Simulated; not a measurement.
# ScS (Fm-3m): converging λ and the resistivity

Wanted: the sensitivity of the electron–phonon results for ScS (Fm-3m) to each numerical setting, wrong inputs included.

Calculated with an electronic-structure code; DFT PBEsol, scalar-relativistic, plane waves, PAW.

### Step 1. The starting structure

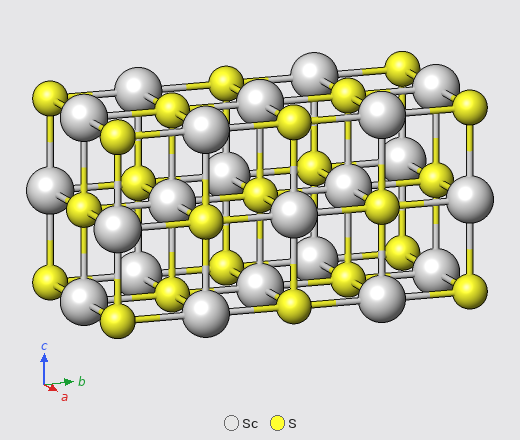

Start, viewed slightly off an axis; scandium white, sulfur yellow. 1×2×1 cells are drawn. This picture shows the conventional cell, with its axes. Some periodic images of atoms are drawn too.

### Step 2. Relaxation

Lattice constant and positions set the bands and the force constants, so the cell is relaxed first.

input.yaml

```yaml
crystal:
  lattice:
    - [0.0, 2.583, 2.583]
    - [2.583, 0.0, 2.583]
    - [2.583, 2.583, 0.0]
  atoms:
    - { symbol: Sc, position: [0.5, 0.5, 0.5] }
    - { symbol: S, position: [0.0, 0.0, 0.0] }
kpoints:
  mp_grid: { grid: [10, 10, 10] }
hamiltonian:
  xc: pbesol
scf:
  occupations: { method: gaussian, width: 0.1 }
output:
  forces: true
  stress: true
  eigenvalues: true
relax:
  adjacent_minimum: "off"
  f_tol: 0.005
  max_steps: 80
  cell: { stress_tol: 0.05 }
```

Started as:

```
$ dft run input.yaml --threads 4 --pin off --max-ram 10240MiB --backend cpu --events-out ev --progress --plain --runs-dir out
```

Numbers of over 12 decimals in the logs are rounded to 6 here.

Log:

```text
[the first part of the log is left out]
  E_xc         = -202.639694
  E_vxc        = -220.192296  (∫ρ·V_xc dr)
  E_paw        = -1516.501601  (= ΣΔE_a)
  E_vpaw       = -121.349553  (= ΣTr[D̂ρ^β])
  E_aug_tail   = 0.000013  (compensation charges beyond the density's cutoff)
  E_ewald      = -1208.281542
  E_core_change = 0.190974  (= ΣΔE_core)
  E_smearing   = -0.004228  (= −TS)
  E_closure    = -0.000000  (closes the sum)
  Σ components = -3000.281319   (vs F -3000.281319, Δ=0.00e0)
--- Forces (eV/Å), atoms counted from 1 ---
  atom   1  Sc    -0.00000000     0.00000000     0.00000000
  atom   2  S      0.00000000    -0.00000000     0.00000000
  max |Σ_I F_I| component: 1.82e-28 eV/Å
--- Stress (GPa, compression-positive) ---
       -0.001881      -0.000000      -0.000000
       -0.000000      -0.001881      -0.000000
       -0.000000      -0.000000      -0.001881
  P = ⅓ Tr σ = -0.0019 GPa (-0.019 kbar)
--- Band table (eV; the first three rows and the last of 47) ---
  k-point 0: bands = ["-37.4895", "-16.1956", "-16.1956", "-16.1956", "-3.0921", "9.5842", "9.5842", "9.5842", "12.1765", "12.1765", "12.1765", "12.7033", "12.7033", "15.2111", "21.0921", "22.9352", "22.9352"]
  k-point 1: bands = ["-37.4877", "-16.2168", "-16.1975", "-16.1975", "-2.9750", "8.8784", "9.2250", "9.2250", "12.3605", "12.3605", "12.3856", "13.1854", "13.1854", "15.7579", "20.9818", "22.7297", "22.7297"]
  k-point 2: bands = ["-37.4829", "-16.2716", "-16.2023", "-16.2023", "-2.6500", "7.5339", "8.5660", "8.5660", "12.6874", "12.7925", "12.7925", "14.2888", "14.2888", "16.8284", "20.4492", "21.9231", "21.9231"]
  k-point 46: bands = ["-37.4642", "-16.3299", "-16.2982", "-16.2712", "-1.7175", "6.4797", "7.0084", "7.1738", "12.5841", "13.9792", "14.4205", "14.9204", "15.0224", "18.7712", "20.2937", "20.3282", "21.7541"]
--- Relaxed structure (3 steps of the walk, 3 accepted, 1 SCFs on fresh bases) ---
  F+E_penalty+E_count = -3000.28131918 eV   max|allowed force component| = 9.414e-29 eV/Å   (the final SCF, on the basis selected at the relaxed cell)
  cell:  # Å, volume = 34.0755 Å³
    - [0, 2.573182, 2.573182]
    - [2.573182, 0, 2.573182]
    - [2.573182, 2.573182, 0]
  atoms:
    - { symbol: Sc, position: [0.500000, 0.500000, 0.500000] }
    - { symbol: S, position: [0, 0, 0] }
```

The job ended after 1.8 s (4 threads of Arm Neoverse V2, shared host; peak memory 0.32 GiB).

This run has no spin polarisation although its electron count is odd.

The steps of the relaxation:

```csv
step,energy less that of the first step (eV),largest force component (eV/Å),pressure (GPa),volume (Å³)
1,0.0000,0.0000,-1.23,34.47
2,-0.0015,0.0000,0.12,34.04
3,-0.0016,0.0000,0.00,34.08
4,-0.0015,0.0000,0.00,34.08
```

The log counts 1 steps on a newly chosen plane-wave basis, not all of them marked here; energy and pressure can jump at such steps.

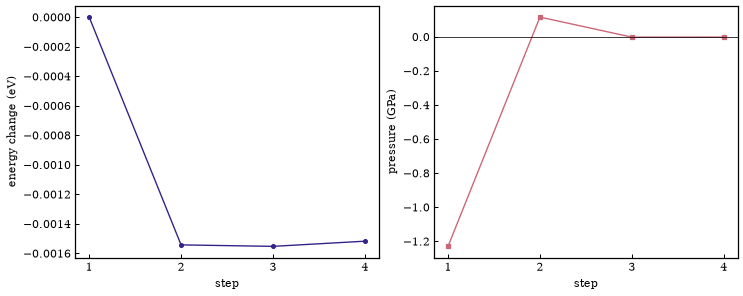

Energy and pressure along the relaxation.

```csv
"conventional cell, symmetrised",before,after,change
a (Å),5.166,5.146,-0.4 %
b (Å),5.166,5.146,-0.4 %
c (Å),5.166,5.146,-0.4 %
volume (Å³/atom),17.23,17.04,-1.1 %
```

Final coordinates:

```xyz
2
Lattice="0.0000 2.5732 2.5732 2.5732 0.0000 2.5732 2.5732 2.5732 0.0000" Properties=species:S:1:pos:R:3 pbc="T T T"
Sc    2.5732    2.5732    2.5732
S     0.0000    0.0000    0.0000
```

This step gave:

```
pressure          : -0.001881 GPa
volume per atom   : 17.04 Å³
metallic on mesh  : yes
gap on the k-mesh : 0 eV
```

The largest force is now zero by symmetry and the largest stress component 0.0019 GPa, small enough for phonons.

### Step 3. Resistivity: k mesh 10×10×10

The k mesh carries the ground state and the response; it alone departs from the middle rung (q 2×2×2, k 8×8×8, scattering 12×12×12, Methfessel–Paxton 0.2 eV or Gaussian 0.15 eV for a magnet, default cutoff).

input.yaml

```yaml
crystal:
  lattice:
    - [0.0, 2.5731822063, 2.5731822063]
    - [2.5731822063, 0.0, 2.5731822063]
    - [2.5731822063, 2.5731822063, 0.0]
  atoms:
    - { symbol: Sc, position: [0.5, 0.5, 0.5] }
    - { symbol: S, position: [0.0, 0.0, 0.0] }
kpoints:
  mp_grid: { grid: [10, 10, 10] }
hamiltonian:
  xc: pbesol
scf:
  occupations: { method: methfessel_paxton, width: 0.2 }
output:
  eigenvalues: true
phonons:
  method: dfpt
  qmesh: [2, 2, 2]
  temperatures: { t_max: 1000, t_step: 50 }
  qpath:
    path:
      - [[0.0, 0.0, 0.0], [0.5, 0.0, 0.5], [0.625, 0.25, 0.625]]
      - [[0.375, 0.375, 0.75], [0.0, 0.0, 0.0], [0.5, 0.5, 0.5], [0.5, 0.25, 0.75], [0.5, 0.0, 0.5]]
    npoints: 10
  electrical_resistivity:
    mesh: [12, 12, 12]
    temperatures: [20.0, 50.0, 80.0, 100.0, 150.0, 200.0, 273.0, 300.0, 400.0, 500.0, 600.0, 800.0]
  superconductivity: { mesh: [12, 12, 12], eliashberg_equations: false }
```

Log:

```text
[...]
Crystal: 2 atoms, lattice volume = 34.075 Å³
Basis set: ecut = 420 eV, 645 PW (Γ), exchange–correlation on 50×50×50 points (8 copies of the dense FFT grid, shifted against one another)
Bands: 13, of which v1, the nominal top of the filled ones, is band 9 counted from 1 (8 counted from 0)
Symmetry: 48 space group operations
k-points: 47 of 1000
[...]
SCF iter   1: F=—  HF=-3000.281753 eV  |F-HF|=—  |Δ(HF+E_count)|=         —  Δρ=4.31e-3  dr2=8.57e-3  ethr=1.77e-3  ⟨swp⟩=5.9  Hψ=7112  notcnv=0
automatic band count: the SCF goes on with 17 bands, as 13 were too few: the levels above may hold too much charge
[...]
SCF iter   2: F=—  HF=-3000.279633 eV  |F-HF|=—  |Δ(HF+E_count)|=   2.12e-3  S|Δr|=    0.00e0  Δρ=3.16e-3  dr2=5.22e-3  ethr=5.04e-5  ⟨swp⟩=1.0  Hψ=1175  notcnv=0
[...]
SCF iter   8: F=-3000.278135 eV  HF=-3000.278135 eV  |F-HF|=0.00e0  |Δ(HF+E_count)|=  3.18e-12  S|Δr|=    0.00e0  Δρ=4.61e-8  dr2=7.11e-13  ethr=1.00e-12  ⟨swp⟩=8.0  Hψ=3409  notcnv=0
SCF 1 converged in 8 iterations: F = -3000.278135 eV  dr2 = 7.11e-13
[...]
phonons: the bands overlap, so this run is a metal and interpolates without the dipole-dipole term. If the crystal is really an insulator or semiconductor, its LO-TO splitting is missing
NSCF: frozen V_eff on 47 k-points
[...]
DFPT response loops at q = (0, 0, 0) (fractional): preconditioner auto → Kerker (q_TF=auto, 2.430 Å⁻¹) (partly filled bands, converged f_vac=0.000); β = 1.00, the filter's whole step (`scf.mixing.beta` (0.50) is not read by the response loops under this deck's `scf.mixing.preconditioner`; to damp them name `kerker` or `kerker_dos`, under which they read `scf.mixing.beta`, and type it under 1.00, their step now; both keys bind the ground state too); Broyden in place of MSR1
[...]
Bands: 17, of which v1, the nominal top of the filled ones, is band 9 counted from 1 (8 counted from 0)
SCF iter   1: F=—  HF=-3000.281753 eV  |F-HF|=—  |Δ(HF+E_count)|=         —  Δρ=4.31e-3  dr2=8.57e-3  ethr=1.77e-3  ⟨swp⟩=5.9  Hψ=4027  notcnv=0
[...]
SCF iter   8: F=-3000.278135 eV  HF=-3000.278135 eV  |F-HF|=9.09e-13  |Δ(HF+E_count)|=  1.82e-12  S|Δr|=    0.00e0  Δρ=4.58e-8  dr2=7.00e-13  ethr=1.00e-12  ⟨swp⟩=2.6  Hψ=1444  notcnv=0
SCF 2 converged in 8 iterations: F = -3000.278135 eV  dr2 = 7.00e-13
[...]
SCF converged after 8 iterations
Stability not checked: this state was not tested for a lower state beside it, because cold or Methfessel-Paxton smearing, or corrected tetrahedra, fill the levels in a way that the test cannot read (fill_not_monotonic; see scf.lower_state_search)
Free energy (F): -3000.278135 eV
[...]
Internal energy: -3000.280257 eV  (E = F + TS)
E sigma→0 (E₀):  -3000.278665 eV
Entropy (-TS):   0.002123 eV (1.061 meV/atom)
Fermi energy:    12.572987 eV
[...]
--- Band table (eV; the first three rows and the last of 47) ---
  k-point 0: bands = [... 5 lower, 9.5846, 9.5846, 9.5846, 12.1754, 12.1754, 12.1754, 12.7020, 12.7020, ... 4 higher]
  k-point 1: bands = [... 5 lower, 8.8787, 9.2252, 9.2252, 12.3594, 12.3594, 12.3846, 13.1843, 13.1843, ... 4 higher]
  k-point 2: bands = [... 5 lower, 7.5340, 8.5661, 8.5661, 12.6866, 12.7913, 12.7913, 14.2877, 14.2877, ... 4 higher]
  k-point 46: bands = [... 5 lower, 6.4799, 7.0085, 7.1739, 12.5832, 13.9779, 14.4192, 14.9185, 15.0208, ... 4 higher]
--- Phonons (Γ-DFPT): 2 representative perturbations + reference (Σ response iterations 8) ---
  ASR residual: 3.579e-5 → 0.000e0 eV/Å²; symmetrization residual: 1.110e-7 eV/Å²
  ASR residual per site (eV/Å²): 3.58e-5 2.49e-5
  Γ frequencies (cm⁻¹): 0.00 0.00 0.00 322.77 322.77 322.77
--- Phonons (arbitrary-q DFPT): 3 irreducible q on the 2×2×2 mesh ---
  q = [0.0000, 0.0000, 0.0000] (star 1, of the zone-centre solve; hermiticity 3.10e-8, symmetrization 1.74e-13): 0.00 0.00 0.00 322.77 322.77 322.77
  q = [0.0000, 0.0000, -0.5000] (star 4, 2 solved perturbations on 282 of 1000 k-point pairs; hermiticity 1.34e-13, symmetrization 3.97e-13): 76.24 188.25 188.25 283.37 283.37 319.10
  q = [0.0000, -0.5000, -0.5000] (star 3, 4 solved perturbations in 546 linear systems a pass and spin channel, the states on 171 of 1000 k-point pairs; hermiticity 1.59e-8, symmetrization 1.01e-13): 115.12 115.12 128.44 324.98 324.98 338.47
  sum rule: each row above includes the acoustic sum rule's correction from the zone centre's row sums; it moved no ω² by more than (0.47 cm⁻¹)²
  mesh force constants: q→R imaginary residual 3.94e-17; ASR residual 3.579e-5 → 0.000e0 eV/Å²; symmetrization residual 1.066e-14 eV/Å²
  interpolated dispersion: 62 rows × 6 modes
  density of states and harmonic sums: on the 22×22×22 q-mesh, interpolated from the force constants of a 2×2×2 supercell (no non-analytic term)
  largest difference from the sums on the solved wave vectors: F 6.98e-2 eV, S 1.02e-4 and C_V 3.23e-5 eV/K
  zero-point energy: 0.082072 eV/cell   skipped modes (ω ≤ 0): 3   left out of the sums: 4.70e-5 of the cell's modes: C_V's classical limit lies that fraction below 3 k_B per atom; for a crystal, a wire or a layer, F and S can be off by more, and a phonons.interpolated_qmesh denser along its periods is the remedy for the sampling
--- Electrical resistivity: potentials and phonons of a 2×2×2 supercell ---
  scattering by harmonic phonons alone, with no dipole-dipole term; scattering by other electrons, impurities, surfaces and spin disorder is left out, and so is spin–orbit coupling
  the resistivity is that of a variational response, whose dependence on the energy is improved iteratively
  at the Fermi level of each mesh (of a tensor a third of its trace):
           mesh   spin    states/(eV spin)  plasma energy (eV)         λ      λ_tr    ħω_log (meV)
       12×12×12                     0.5079              6.5148    0.9516    1.3248          14.782
          6×6×6                     0.5321              5.9168    0.9282    1.2554          14.649
          3×3×3                     0.3714              5.3845    0.6045    0.7484          15.539
  resistivity on the deck's mesh, µΩ·cm:
     T (K)       trace/3  mesh converged            xx            yy            zz    lowest order   relaxation time
     20.00     4.5568e-2              no     4.5568e-2     4.5568e-2     4.5568e-2       1.1930e-1         5.2627e-2
     50.00      1.9976e0              no      1.9976e0      1.9976e0      1.9976e0        2.6740e0          1.7164e0
     80.00      5.8299e0              no      5.8299e0      5.8299e0      5.8299e0        6.6360e0          4.6579e0
    100.00      8.5938e0              no      8.5938e0      8.5938e0      8.5938e0        9.4169e0          6.7836e0
    150.00      1.5446e1              no      1.5446e1      1.5446e1      1.5446e1        1.6345e1          1.2137e1
    200.00      2.2066e1              no      2.2066e1      2.2066e1      2.2066e1        2.3114e1          1.7367e1
    273.00      3.1425e1              no      3.1425e1      3.1425e1      3.1425e1        3.2772e1          2.4784e1
    300.00      3.4827e1              no      3.4827e1      3.4827e1      3.4827e1        3.6298e1          2.7483e1
    400.00      4.7266e1              no      4.7266e1      4.7266e1      4.7266e1        4.9239e1          3.7355e1
    500.00      5.9545e1              no      5.9545e1      5.9545e1      5.9545e1        6.2072e1          4.7107e1
    600.00      7.1719e1              no      7.1719e1      7.1719e1      7.1719e1        7.4851e1          5.6785e1
    800.00      9.5801e1              no      9.5801e1      9.5801e1      9.5801e1        1.0032e2          7.5956e1
  mean free path at 20 K (of a tensor a third of its trace): 2656 nm by what each carries, 1985 by the Fermi surface alone
  Hall coefficient in a weak field at 20 K (a third of the trace): -2.063e-10 m³/C (as a tensor it moves by 0.0 % between the two finest meshes); by each state's relaxation time: -2.034e-10 m³/C; by a constant relaxation time: -1.662e-10 m³/C
[...]
the resistivity times a path that all electrons share, by the Fermi surface of the deck's mesh alone (a third of the trace): 9.045e-16 Ω·m²
  not converged in the mesh (λ; λ_tr; the resistivity at 20 K by 19.35 %; the resistivity at 50 K by 8.76 %; the resistivity at 80 K by 8.05 %; the resistivity at 100 K by 8.95 %; the resistivity at 150 K by 10.67 %; the resistivity at 200 K by 11.38 %; the resistivity at 273 K by 11.70 %; the resistivity at 300 K by 11.73 %; the resistivity at 400 K by 11.69 %; the resistivity at 500 K by 11.55 %; the resistivity at [...]
  vibrations of 8 cells: unjudged by the run; compare a larger repeat
  the changes of the potential over all sites missed a rigid shift's by 0.00 % (the site terms' by 0.04 %)
  between the force constants' wavevectors the phonons are obtained by Fourier interpolation alone: along a vector of fewer than three repeats the shortest translation of the supercell is 7.278 Å, and under 7.500 Å the phonon self-energy is left out by default: enlarge phonons.supercell (under dfpt, phonons.qmesh)
--- Superconductivity: potentials and phonons of a 2×2×2 supercell ---
  pairing by harmonic phonons, in the closed forms alone; spin fluctuations are left out, and so is spin–orbit coupling
           mesh         λ    ħω_log (meV)  μ* declared at (meV)
       12×12×12    0.9516          14.782               18.983
          6×6×6    0.9282          14.649               18.906
          3×3×3    0.6045          15.539               18.552
  λ by the species' shares of the modes' patterns: Sc 0.7361, S 0.2155
  transition temperature on the deck's mesh (K), isotropic and anisotropic, restricted to the Fermi surface (FSR) and over the full bandwidth (FBW), and the last with the density of states resolved in a narrower window:
        μ*   McMillan   Allen–Dynes      iso. FSR      iso. FBW    aniso. FSR    aniso. FBW  narrow window
      0.08     12.189        13.061             -             -             -             -              -
      0.10     11.042        11.756             -             -             -             -              -
      0.12      9.921        10.505             -             -             -             -              -
      0.13      9.372         9.899             -             -             -             -              -
      0.14      8.831         9.307             -             -             -             -              -
      0.16      7.778         8.163             -             -             -             -              -
      0.20      5.807         6.054             -             -             -             -              -
  not judged without the Eliashberg equations: between neighbouring meshes, the two finest first, λ moves by 2.45 % and 34.88 %
  vibrations of 8 cells: unjudged by the run; compare a larger repeat
[...]
```

It took 31 s on 4 threads; peak memory 0.69 GiB.

Numbers from this step:

```yaml
zero_point_energy: 0.08207 eV/cell
share_of_imaginary_modes_in_the_plain_interpolation_between_solved_wavevectors: 0
highest_frequency_solved_or_plainly_interpolated: 338.5 cm⁻¹
debye_temperature_second_moment: 447 K
resistivity_at_300_k: 34.83 μΩ cm
coupling_constant_lambda: 0.9516
density_of_states_at_the_fermi_level: 0.5079 states/eV a spin and cell
log_mean_phonon_energy_omega_log: 14.78 meV
transport_coupling_constant_lambda_tr: 1.325, 1.325, 1.325 (xx, yy, zz)
drude_plasma_energy: 6.515, 6.515, 6.515 eV (xx, yy, zz)
resistivity_times_mean_free_path: 9.045, 9.045, 9.045 × 10⁻¹⁶ Ω m² (xx, yy, zz)
second_moment_phonon_energy_omega: 18.98 meV
coupling_lambda_by_branch: 0.483, 0.216, 0.145, 0.0396, 0.0366, 0.0311 (branches by rank of frequency)
```

Solved on the 2×2×2 mesh alone; all other wavevectors are interpolated. Phonon branches along the path, in cm⁻¹:

```csv
point,branch 1,branch 2,branch 3,branch 4,branch 5,branch 6
Γ,0,0,0,323,323,323
X,115,115,128,325,325,338
U,110,138,158,308,313,337
jump to K,110,138,158,308,313,337
Γ,0,0,0,323,323,323
L,76,188,188,283,283,319
W,109,109,198,279,334,334
X,115,115,128,325,325,338
```

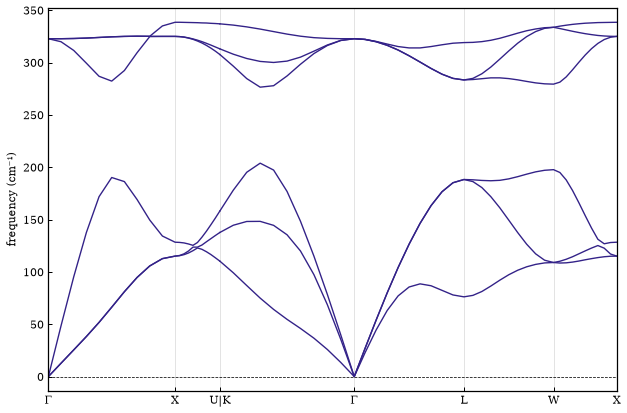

Phonon branches along the path.

The Eliashberg function α²F has structure finer than the step of the table below, so its rows give means over 2 meV, whole bins alone (the curve runs from 0.164 to 41.8 meV). Peaks (meV: height): α²F 10.3: 1.25, 18.2: 0.599, 23.1: 0.633, 35.2: 0.375, 40.2: 0.571; α²F tr 10.3: 1.98, 18.2: 0.939, 23.1: 0.870, 35.2: 0.413, 40.2: 0.559.

The Eliashberg function α²F by phonon energy; means over each step:

```csv
phonon energy (meV),α²F,α²F tr
2,3.4e-4,4.6e-5
4,0.00723,0.00167
6,0.0310,0.0138
8,0.0853,0.0635
10,0.646,0.994
12,0.488,0.818
14,0.171,0.198
16,0.256,0.362
18,0.436,0.686
20,0.180,0.292
22,0.317,0.468
24,0.325,0.430
26,0.00155,0.00181
28,0,0
30,0,0
32,0,0
34,0.0320,0.0357
36,0.247,0.247
38,0.270,0.250
40,0.413,0.404
```

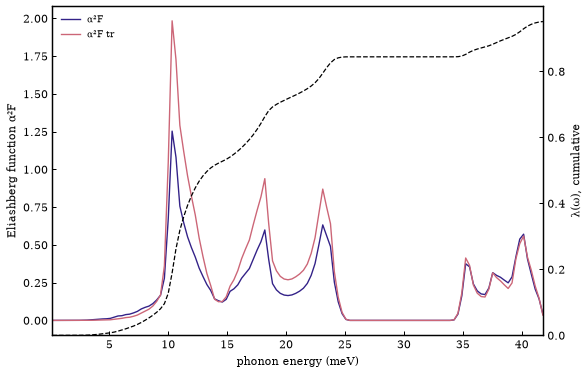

Eliashberg function α²F against phonon energy. The dashed line is the running λ.

Phonon-limited, linearised Boltzmann equation on a 12x12x12 mesh. The resistivity, along x by temperature:

```csv
temperature (K),"resistivity, along x (μΩ cm)"
20,0.0456
50,2.00
80,5.83
100,8.59
150,15.4
200,22.1
273,31.4
300,34.8
400,47.3
500,59.5
600,71.7
800,95.8
```

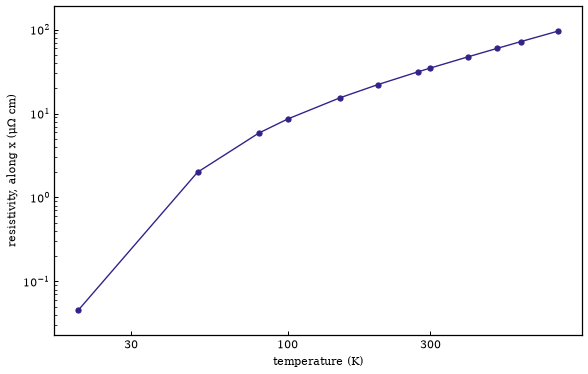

Resistivity, along x against temperature.

Resistivity, by row:

```csv
T (K),ρ_xx (μΩ cm),ρ_yy,ρ_zz,"ρ by Ziman's lowest order, mean","ρ by relaxation times, mean",within 2 % of the coarser mesh
20,0.04557,0.04557,0.04557,0.1193,0.05263,no
50,1.998,1.998,1.998,2.674,1.716,no
80,5.83,5.83,5.83,6.636,4.658,no
100,8.594,8.594,8.594,9.417,6.784,no
150,15.45,15.45,15.45,16.34,12.14,no
200,22.07,22.07,22.07,23.11,17.37,no
273,31.43,31.43,31.43,32.77,24.78,no
300,34.83,34.83,34.83,36.3,27.48,no
400,47.27,47.27,47.27,49.24,37.35,no
500,59.55,59.55,59.55,62.07,47.11,no
600,71.72,71.72,71.72,74.85,56.78,no
800,95.8,95.8,95.8,100.3,75.96,no
```

Some points of the scattering mesh along the symmetry lines, up to three branches each (those of largest λ), at most 39 rows; the frequencies are those of the scattering step, which can differ from the solved and plainly interpolated ones; single rows converge slowly. Mode couplings:

```csv
q1,q2,q3,branch,ħω (meV),λ_q,half width (meV)
0.1667,0,0.1667,1,5.29,0.425,0.019
0.1667,0,0.1667,2,5.29,0.425,0.019
0.1667,0,0.1667,3,18.63,0.21,0.116
0.4167,0,0.4167,1,13.45,0.0351,0.0101
0.4167,0,0.4167,2,13.45,0.0351,0.0101
0.4167,0,0.4167,3,17.82,0.199,0.101
0.5833,0.1667,0.5833,1,14.89,0.1,0.0354
0.5833,0.1667,0.5833,2,15.84,0.107,0.0427
0.5833,0.1667,0.5833,5,39.54,0.0475,0.118
0.25,0.25,0.25,1,10.62,0.574,0.103
0.25,0.25,0.25,2,15.68,0.0755,0.0296
0.25,0.25,0.25,3,15.68,0.0755,0.0296
0.4167,0.4167,0.4167,1,10.02,2.13,0.341
0.4167,0.4167,0.4167,2,22.32,0.0802,0.0637
0.4167,0.4167,0.4167,3,22.32,0.0802,0.0637
0.5,0.4167,0.5833,1,10.96,1.77,0.339
0.5,0.4167,0.5833,2,20.9,0.111,0.0777
0.5,0.4167,0.5833,3,23.21,0.134,0.115
0.5,0.1667,0.6667,1,13.6,0.0631,0.0186
0.5,0.1667,0.6667,2,14.31,0.0951,0.0311
0.5,0.1667,0.6667,3,21.57,0.182,0.135
0.5,0,0.5,1,14.27,0.0314,0.0102
0.5,0,0.5,2,14.27,0.0314,0.0102
0.5,0,0.5,3,15.92,0.076,0.0307
```

[end of part 1 of 6]

[Logs are printed without paths, hosts, clocks, repeated set-up lines and the standing remarks that a program may print on its own settings, such as how far it seeks lower states.]

[Hosts, paths, dates, database ids (printed as entryN), source tags and the programs' standing remarks are cut or masked in the printed files.]
